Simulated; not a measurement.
Single-point calculation of TiSeS

The run: single-point calculation of TiSeS (slab, 6 atoms in the cell). Method and program: DFT PBE+D3(BJ), scalar-relativistic, plane waves, PAW, no spin polarisation.

The structure derives from a Materials Project entry. It belongs to a series of runs on one base structure; here: clean surface. Figures and captions count atoms from 1; the log counts them from 0 in places.

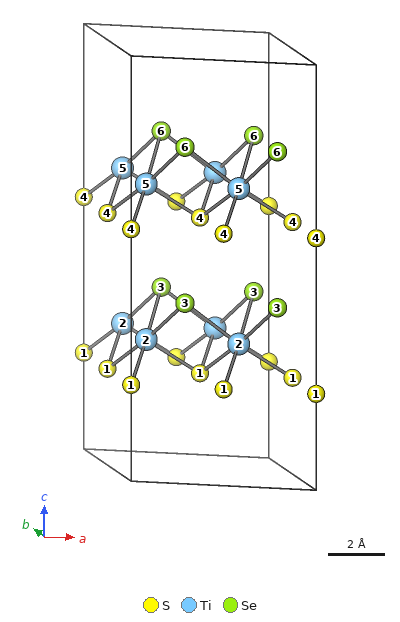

**Figure 1.** The input geometry (ball-and-stick view of the 2 × 2 repeat of the cell, with the vacuum cut short, seen slightly off an axis; atoms are numbered from 1 in the order of the input). An atom can appear more than once, as a periodic image. Near neighbours in the periodic cell (some may lie outside the picture): S has 3 Ti at 2.41 Å; Ti has 3 S at 2.41 Å and 3 Se at 2.57 to 2.58 Å; Se has 3 Ti at 2.57 to 2.58 Å.

## The input
```yaml
crystal:
  lattice:
    - [3.48826798, 0.0, 0.0]
    - [-1.74413399, 3.02092869, 0.0]
    - [0.0, 0.0, 26.1022027387]
  atoms:
    - { symbol: S, position: [0.0, 0.0, 0.3256430151] }
    - { symbol: Ti, position: [0.3333333331, 0.6666666662, 0.3766010321] }
    - { symbol: Se, position: [0.6666666669, 0.3333333331, 0.4375228056] }
    - { symbol: S, position: [0.0, 0.0, 0.5454209522] }
    - { symbol: Ti, position: [0.3333333331, 0.6666666662, 0.5960835679] }
    - { symbol: Se, position: [0.6666666669, 0.3333333331, 0.6578681276] }
basis:
  ecutwfc: 420.0
  fft_grid_basis: typed
kpoints:
  mp_grid: { grid: [18, 18, 1] }
hamiltonian:
  xc: pbe
  dispersion: d3bj
  pseudopotentials: { kind: paw }
scf:
  occupations: { method: gaussian, width: 0.05 }
output:
  forces: true
  eigenvalues: true
  band_densities:
    - { e_range: [-2.0, -1.0] }
    - { e_range: [-1.0, -0.5] }
    - { e_range: [-0.5, -0.25] }
    - { e_range: [-0.25, 0.0] }
    - { e_range: [0.0, 0.25] }
    - { e_range: [0.25, 0.5] }
    - { e_range: [0.5, 1.0] }
    - { e_range: [1.0, 1.5] }
  band_residual_tolerance: 1.0e-05
  write_potential: true
  elf: true
  write_density: true
  volumetric_format: npy
efield:
  axis: 3
  dipole_correction: true
  ramp_width: 0.04
checkpoint:
  read: start.run
  write: ck
  compress: false
  write_wavefunctions: false
  write_every: 100000
```

Run on 1 thread of Arm Neoverse N1, 98 GiB of memory available, shared host.

Launched with:
```bash
dft run input.yaml --threads 1 --pin off --max-ram 2211MiB --backend cpu --events-out ev --progress --plain --runs-dir out
```

## What the program printed
```
Warning: checkpoint.read: spin treatment differs: saved collinear, current unpolarized; the saved charge density seeds this run and the saved magnetisation is not carried: this deck is unpolarised; the saved density holds an absolute magnetisation of 2.1e-5 μB; saved orbitals and DFT+U occupations are not carried; the saved PAW projector densities are carried summed over spin
Engine: dft, aarch64-unknown-linux-gnu
Pseudopotentials: kind: paw
Pseudopotential: S, paw, valence charge 6, recommended cutoff 420 eV (normal), S.paw
Pseudopotential: Ti, paw, valence charge 12, recommended cutoff 420 eV (normal), Ti.paw
Pseudopotential: Se, paw, valence charge 16, recommended cutoff 420 eV (normal), Se.paw
Functional definition: PBE
  parameter kappa = 0.804
  parameter beta = 0.06672455060314922
  exchange = pbe_x(kappa = kappa, mu = beta*pi^2/3)
  correlation = pbe_c(beta = beta)
Crystal: 6 atoms, lattice volume = 275.060 Å³
Basis set: ecut = 420 eV, 5361 PW (Γ), exchange–correlation on 48×48×360 points (8 copies of the dense FFT grid, shifted against one another)
Bands: 41, of which v1, the nominal top of the filled ones, is band 34 counted from 1 (33 counted from 0)
Symmetry: 6 space group operations
Space group: P3m1 (ITA 156), of the structure as read, at distance tolerance 6.5e-5 Å
k-points: 37 of 324 (time reversal used)
Non-local potential: S, projectors of the file, l = 0: 2, l = 1: 2, l = 2: 2
Non-local potential: Ti, projectors of the file, l = 0: 3, l = 1: 2, l = 2: 3, l = 3: 1
Non-local potential: Se, projectors of the file, l = 0: 2, l = 1: 2, l = 2: 3, l = 3: 1
PAW form: soft (Blöchl's): semilocal exchange-correlation on the pseudo side does not see the compensation charge
PAW one-centre angular grid: S, 110 points (default); XC on 64 Gauss nodes
PAW one-centre angular grid: Ti, 590 points (default); XC on 64 Gauss nodes
PAW one-centre angular grid: Se, 590 points (default); XC on 64 Gauss nodes
Initial density: read from a saved state, or passed on in memory by an earlier SCF of this step, an earlier step, the calling program or the single point that the run made first
Initial wavefunctions: pseudopotential atomic-orbital guess
Functional: x = pbe(κ = 0.804, μ = 0.2195149727645171), c = pbe(β = 0.06672455060314922)
iter 1 solved again at ethr=3.28e-6 eV; its pass at ethr=3.10e-3 eV (dr2=2.23e-3 eV) is discarded
SCF iter   1: F=—  HF=-17750.946436 eV  |F-HF|=—  |Δ(HF+E_count)|=         —  Δρ=6.10e-4  dr2=2.36e-3  ethr=3.28e-6  p=0.005 e·Å  D=3.42e-3 V/Å  ΔV_dip=-0.09 eV  dr2_dipole=4.07e-4  V_vac-E_F(+/−)=5.44/5.53 eV  ⟨swp⟩=3.0  Hψ=9947  notcnv=0
efield: sawtooth ramp at fractional position 0.9800 (handed on by an earlier solve), width 0.0400; the density the first Hamiltonian is built on has a dipole p = 0.005 e·Å; the dipole correction subtracts the counter field D = 3.42e-3 V/Å, which shifts the + side's vacuum level by -0.09 eV against the − side's; the planar-averaged density in the ramp window peaks in size at 6.1e-6 e/Å³
preconditioner: auto → LDOS  [metal: Δε(μ)=0.016 eV  Ē_g=6.664 eV  σ=0.050 eV  W_gap=0.18  n_scr=46 (ndim 8)  ℏωp=12.7 eV  f_vac=0.546  D(μ)=1.13/eV (n_scr^D=6)  β→1.0]
SCF iter   2: F=—  HF=-17750.947617 eV  |F-HF|=—  |Δ(HF+E_count)|=   1.18e-3  Δρ=1.38e-3  dr2=1.37e-2  ethr=3.28e-6  p=0.002 e·Å  D=1.09e-3 V/Å  ΔV_dip=-0.03 eV  dr2_dipole=1.22e-3  V_vac-E_F(+/−)=5.47/5.50 eV  ⟨swp⟩=2.0  Hψ=2483  notcnv=0  recentre
SCF iter   3: F=—  HF=-17750.946228 eV  |F-HF|=—  |Δ(HF+E_count)|=   1.39e-3  Δρ=2.77e-4  dr2=5.86e-4  ethr=3.28e-6  p=0.005 e·Å  D=3.00e-3 V/Å  ΔV_dip=-0.08 eV  dr2_dipole=8.87e-5  V_vac-E_F(+/−)=5.44/5.52 eV  ⟨swp⟩=2.0  Hψ=2292  notcnv=0
SCF iter   4: F=—  HF=-17750.946178 eV  |F-HF|=—  |Δ(HF+E_count)|=   5.00e-5  Δρ=4.31e-5  dr2=9.53e-6  ethr=8.62e-7  p=0.004 e·Å  D=2.72e-3 V/Å  ΔV_dip=-0.07 eV  dr2_dipole=1.60e-6  V_vac-E_F(+/−)=5.44/5.51 eV  ⟨swp⟩=2.0  Hψ=1748  notcnv=0
SCF iter   5: F=—  HF=-17750.946178 eV  |F-HF|=—  |Δ(HF+E_count)|=   1.15e-7  Δρ=1.72e-5  dr2=2.94e-6  ethr=1.40e-8  p=0.004 e·Å  D=2.63e-3 V/Å  ΔV_dip=-0.07 eV  dr2_dipole=7.66e-8  V_vac-E_F(+/−)=5.44/5.51 eV  ⟨swp⟩=2.7  Hψ=2164  notcnv=0
SCF iter   6: F=—  HF=-17750.946178 eV  |F-HF|=—  |Δ(HF+E_count)|=   3.38e-8  Δρ=5.70e-6  dr2=1.66e-7  ethr=4.32e-9  p=0.004 e·Å  D=2.66e-3 V/Å  ΔV_dip=-0.07 eV  dr2_dipole=7.24e-8  V_vac-E_F(+/−)=5.44/5.51 eV  ⟨swp⟩=2.0  Hψ=1827  notcnv=0
SCF iter   7: F=-17750.946178 eV  HF=-17750.946178 eV  |F-HF|=1.15e-8  |Δ(HF+E_count)|=   8.79e-8  Δρ=1.75e-6  dr2=1.94e-8  ethr=1.47e-10  p=0.004 e·Å  D=2.64e-3 V/Å  ΔV_dip=-0.07 eV  dr2_dipole=9.19e-13  V_vac-E_F(+/−)=5.44/5.51 eV  ⟨swp⟩=16.1  Hψ=11538  notcnv=0
SCF 1 converged in 7 iterations: F = -17750.946178 eV  dr2 = 1.94e-8
  greatest PAW one-centre occupation: 1.000 electrons in one spin orbital (limit 2), on the Se atom at site 2 (counted from 0), in its partial waves of l = 2
```

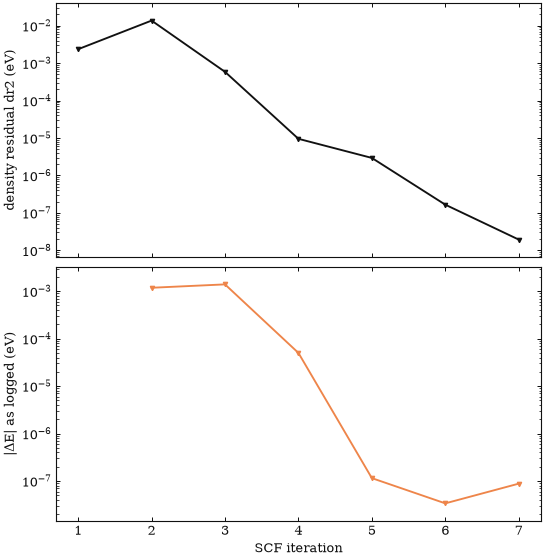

**Figure 2.** Convergence of the self-consistent field: density residual dr2 and size of the energy change against the SCF iteration. The residual comes down, with one marked jump up, by a factor of about 6, at step 2.

```
NSCF: frozen V_eff on 37 k-points
efield: sawtooth ramp at fractional position 0.9800 (kept from the solve that this one continues, or follows in the run), width 0.0400; the density the first Hamiltonian is built on has a dipole p = 0.004 e·Å; the dipole correction subtracts the counter field D = 2.64e-3 V/Å, which shifts the + side's vacuum level by -0.07 eV against the − side's; the planar-averaged density in the ramp window peaks in size at 6.1e-6 e/Å³
WARN: The input density's exchange-correlation potential varies sharply where the density is thin. Do not read a vacuum level from v_tot or v_xc, or from such a field of the output density. On a cell that repeats whose density bears no net charge and no dipole along the vacuum's axis use v_es (v_loc + v_h of the components); under efield.dipole_correction with no amplitude use v_es + v_field, which holds any external_charges[].barrier, or the levels of the report's work_function block, which leave it out; under a non-zero efield.amplitude the vacuum is tilted and has no level; on a cell that repeats and bears such a dipole with no correction it is tilted too, and efield.dipole_correction with no amplitude gives each side of its ramp a level where efield: is served; in a cell that repeats whose density bears a net charge (total_charge, or a fill off its count) it is curved and has none; of a slab under crystal.periodic whose density bears no net charge use v_es, which has a level on each side, short of where the two are joined; of another it falls or rises all the way out and has none; of a slab beside external_charges read slab_vacuum_level instead, which it has where they leave it neutral. The grid or the basis barely resolves most such structure, and the values can differ between equally converged runs; as a rule a tighter scf.convergence.dr2_threshold does not remove it. Where the density itself ripples (under the LDA too) a higher basis.ecutwfc lessens it. The files hold the spikes' plane waves up to the density's cutoff. Files: v_tot and the like, and their columns of v_z.tsv (output.write_potential); v_xc and the like, and their columns of v_comp_z.tsv (output.write_potential_components); where files of the output density stand in their place, no point of their own thin density is over the threshold below, and this is of outcome.potential() and, of a run that writes arrays (npy), the arrays of these names. Measured: with its Gaussian average of σ = 0.25 Å subtracted twice, the exchange-correlation potential is over 0.1 eV at 12 of the grid points where the equally averaged density (valence and model cores) is under 1e-3 e/Å³, and 0.119 eV at the most among them, at an averaged density of 4.3e-9 e/Å³. See output.write_potential in the manual, Limitations
SCF converged after 7 iterations
Free energy (F): -17750.946178 eV
Harris-Foulkes:  -17750.946178 eV  (|F-HF|=1.15e-8)
Internal energy: -17750.944712 eV  (E = F + TS)
E sigma→0 (E₀):  -17750.945445 eV
Entropy (-TS):   -0.001466 eV (-0.244 meV/atom)
Fermi energy:    0.911286 eV
Dipole field:    D = 0.002639 V/Å  (p = 0.004012 e·Å, saw-weighted, corrected)
Work function:   Φ+ = 5.4436 eV   Φ− = 5.5125 eV
Levels:          The Fermi level and band energies are counted from a zero that moves with the ramp; work functions are not
--- Per-component energies (eV) ---
  E_band       = -1689.187755
  E_kinetic    = 994.406659
  E_local      = -67199.982020  (includes V_loc(G=0)·N_el)
  E_nonlocal   = -1122.263547
  E_hartree    = 33082.707180
  E_xc         = -599.195847
  E_vxc        = -617.192007  (∫ρ·V_xc dr)
  E_paw        = -7115.837863  (= ΣΔE_a)
  E_vpaw       = 90.461026  (= ΣTr[D̂ρ^β])
  E_aug_tail   = -0.000963  (compensation charges beyond the density's cutoff)
  E_efield     = 0.000005  (sawtooth field / dipole correction)
  E_vefield    = -0.029260  (∫n·V_field dr)
  E_ewald      = 24211.288872
  E_disp       = -2.067188  (pairwise vdW)
  E_smearing   = -0.001466  (= −TS)
  E_closure    = 0.000000  (closes the sum)
  Σ components = -17750.946178   (vs F -17750.946178, Δ=0.00e0)
--- Forces (eV/Å), atoms counted from 1 ---
  atom   1  S      0.00000000     0.00000000     0.00209516
  atom   2  Ti     0.00000000     0.00000000    -0.08044170
  atom   3  Se     0.00000000    -0.00000000     0.08882505
  atom   4  S      0.00000000     0.00000000     0.00575837
  atom   5  Ti     0.00000000     0.00000000     0.01146031
  atom   6  Se     0.00000000    -0.00000000    -0.02771846
  max |Σ_I F_I| component: 2.13e-5 eV/Å
--- Band table (eV; the first three rows and the last of 37) ---
  k-point 0: bands = ["-56.8035", "-56.7835", "-46.3268", "-46.3268", "-46.3048", "-46.3048", "-46.2940", "-46.2531", "-46.2531", "-46.2216", "-46.2216", "-46.2075", "-33.0339", "-33.0070", "-33.0067", "-33.0067", "-32.9917", "-32.9917", "-12.9683", "-12.7132", "-11.8601", "-11.5584", "-4.2085", "-3.3498", "-1.9284", "-1.9284", "-1.8845", "-1.8845", "-1.0810", "0.1384", "1.0780", "1.0780", "1.1977", "1.1977", "1.2748", "1.2748", "1.2883", "1.2883", "1.8525", "2.1728", "4.3114"]
  k-point 1: bands = ["-56.8032", "-56.7833", "-46.3268", "-46.3267", "-46.3049", "-46.3049", "-46.2940", "-46.2531", "-46.2530", "-46.2216", "-46.2216", "-46.2075", "-33.0332", "-33.0099", "-33.0075", "-33.0064", "-32.9948", "-32.9924", "-12.9342", "-12.6797", "-11.8449", "-11.5477", "-4.1694", "-3.3179", "-2.0684", "-1.9908", "-1.9204", "-1.8736", "-0.9296", "0.1736", "0.6372", "0.7468", "0.7937", "0.8937", "1.4257", "1.4553", "1.5435", "1.5888", "1.9545", "2.2884", "4.1516"]
  k-point 2: bands = ["-56.8024", "-56.7825", "-46.3268", "-46.3266", "-46.3049", "-46.3049", "-46.2939", "-46.2531", "-46.2528", "-46.2216", "-46.2216", "-46.2074", "-33.0314", "-33.0189", "-33.0095", "-33.0052", "-33.0032", "-32.9945", "-12.8341", "-12.5814", "-11.8002", "-11.5169", "-4.0557", "-3.2288", "-2.3826", "-2.1899", "-1.8994", "-1.8443", "-0.6859", "-0.0799", "0.0462", "0.2963", "0.4513", "0.5626", "1.4454", "1.4643", "1.8499", "1.8901", "2.1229", "2.4746", "3.8674"]
  k-point 36: bands = ["-56.7936", "-56.7737", "-46.3256", "-46.3255", "-46.3054", "-46.3050", "-46.2929", "-46.2519", "-46.2518", "-46.2221", "-46.2218", "-46.2064", "-33.0798", "-33.0765", "-33.0652", "-33.0608", "-33.0096", "-32.9829", "-11.3660", "-11.2253", "-11.1822", "-11.0572", "-3.5920", "-3.3883", "-3.3613", "-3.3474", "-3.0872", "-3.0106", "-2.0236", "-1.7502", "-1.6548", "-1.5070", "-1.3679", "-1.3409", "1.8975", "1.9158", "2.1758", "2.2971", "2.2981", "2.5166", "3.5973"]
--- Band densities, each state counted as filled ---
  window                                       electrons  max residual (eV)  cut levels
  e_range: [-2, -1]                             5.061728             3.6e-9           0
  e_range: [-1, -0.5]                           1.043210             2.8e-9           0
  e_range: [-0.5, -0.25]                        0.185185             3.1e-9           0
  e_range: [-0.25, 0]                           0.166667             3.4e-9           0
  e_range: [0, 0.25]                            0.549383             3.5e-6           0
  e_range: [0.25, 0.5]                          1.111111             3.3e-6           0
  e_range: [0.5, 1]                             2.537037             2.8e-6           0
  e_range: [1, 1.5]                             4.611111             1.9e-6           0
```

## File band_densities.tsv
```
# window	n_electrons	max_residual_ev	n_cut_levels
# fermi_ev = 0.911286
# range_zeros_ev = 0.911286
# range_zeros_ev: from where a range's energies are measured, in spin up and in spin down where the run solves two channels
e_range_-2_-1	5.061728	3.582e-9	0
e_range_-1_-0.5	1.043210	2.795e-9	0
e_range_-0.5_-0.25	0.185185	3.057e-9	0
e_range_-0.25_0	0.166667	3.357e-9	0
e_range_0_0.25	0.549383	3.478e-6	0
e_range_0.25_0.5	1.111111	3.294e-6	0
e_range_0.5_1	2.537037	2.848e-6	0
e_range_1_1.5	4.611111	1.866e-6	0
```

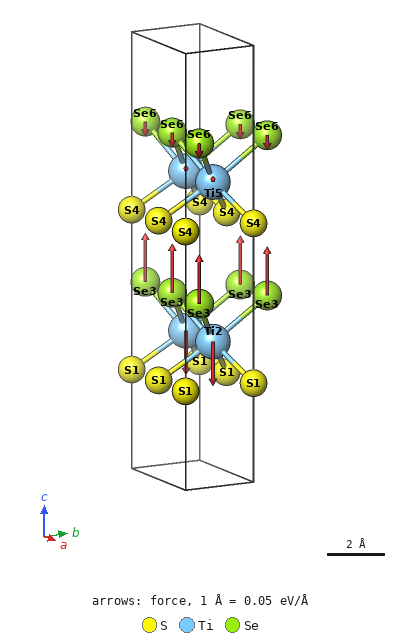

**Figure 3.** Forces on the atoms as red arrows (ball-and-stick view of the 2 × 1 repeat of the cell, with the vacuum cut short, seen slightly off an axis; bonded neighbours outside the cell are drawn too; atoms are numbered from 1 in the order of the input); the smallest are left out. The largest act on Se3 (0.09 eV/Å); Ti2 (0.08 eV/Å); Se6 (0.03 eV/Å). The geometry is not a stationary point of this energy.

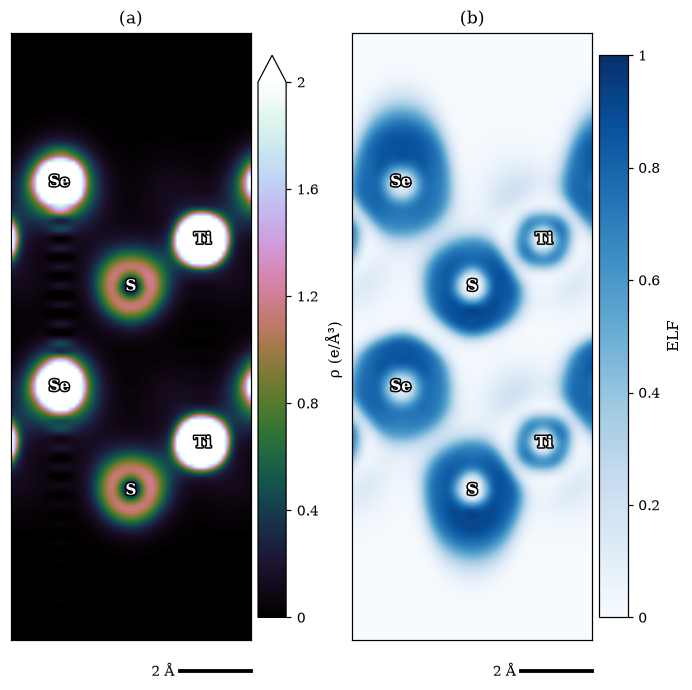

**Figure 4.** (a) valence pseudo-density; (b) ELF on the (110) plane of the calculation cell, a cut from vacuum to vacuum. Atoms in the plane: S, Ti and Se. Ti–S (2.41 Å): ρ at the midpoint is about 0.49 e/Å³; the ELF is about 0.50 at the midpoint. The density dies away to nearly zero in the vacuum. The strong features right at Ti lie inside the PAW spheres (semicore, d or f shells) and say nothing about bonding. Core electrons are frozen (PAW), so the fields are smoothed inside the atomic spheres.

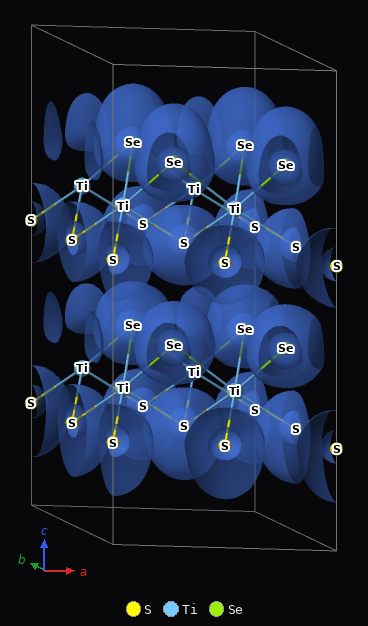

**Figure 5.** Isosurface of the ELF at 0.65 (blue), seen slightly off an axis. Core shells and regions of very low density are left out. Sticks mark near contacts. Along the contacts the grid gives the following. Ti–S (2.41 Å): the ELF is about 0.50 at the midpoint. Ti–Se (2.57 Å): the ELF is about 0.55 at the midpoint; a polar contact without a shared pair, in a metal.

## Key numbers

| quantity | value |
| --- | --- |
| outcome | converged |
| electrons treated | 68 |
| free energy | −17750.9462 eV |
| work function, top face | 5.44 eV |
| work function, bottom face | 5.51 eV |
| Fermi energy | 0.911 eV |
| gap on the k-point mesh | none (metallic) |
| work function (upper face) | 5.44 eV |
| largest force (length of the vector) | 0.089 eV/Å |
| wall time | 2.7 min |
| peak memory | 0.69 GiB |

The program warns: the exchange-correlation potential is rough where the density is thin.
